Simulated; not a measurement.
# A sum rule for MoS₂

MoS₂, hexagonal, space group P6₃/mmc (No. 194), with a = 3.169 Å and c = 12.324 Å. The program computed the response with PBE, from independent transitions between the bands, on a mesh of 9 × 9 × 2 k-points, with Gaussian lines of 0.25 eV full width. The field points along the optic axis.

All transitions between bands add to the electrons' share of the dielectric constant, ε∞, each weighted by the inverse of its energy.

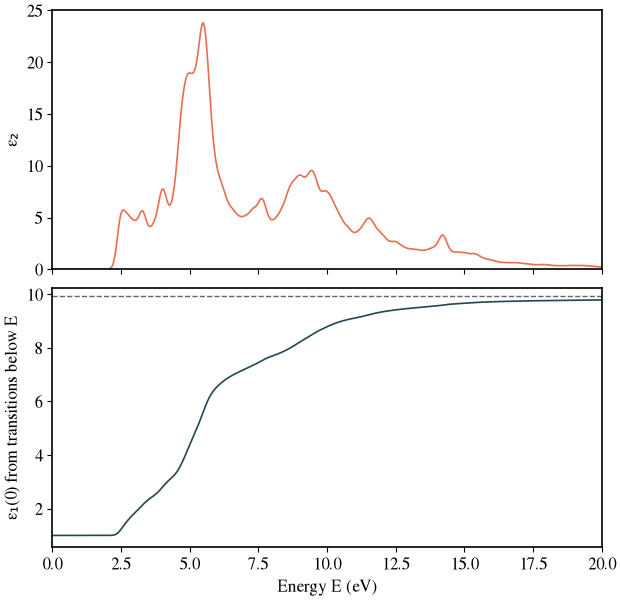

The lower curve adds up the transitions by ε₁(0) = 1 + (2/π) ∫ ε₂(E)/E dE, from zero to the energy on the axis. The dashed line marks where the run's own curve of ε₁ starts, 9.92. Half of what exceeds 1 is reached at 5.4 eV; transitions above 8 eV add 2.23. The integral ends at 9.79, so a small part comes from transitions beyond the plot. Weighted with E instead of 1/E, the same integral counts electrons: up to 20 eV it comes to 16.3 electrons for each MoS₂.

Local fields, left out here, as a rule lower ε∞. PBE as a rule gives too small a gap, and with it too large a dielectric constant.

Measured cost: 55 s on 4 threads of Arm Neoverse V2, shared host (SCF and optical response, PBE, MoS2, 6 atoms, k-mesh 8×8×2, cutoff 420 eV, dense mesh 9×9×2).
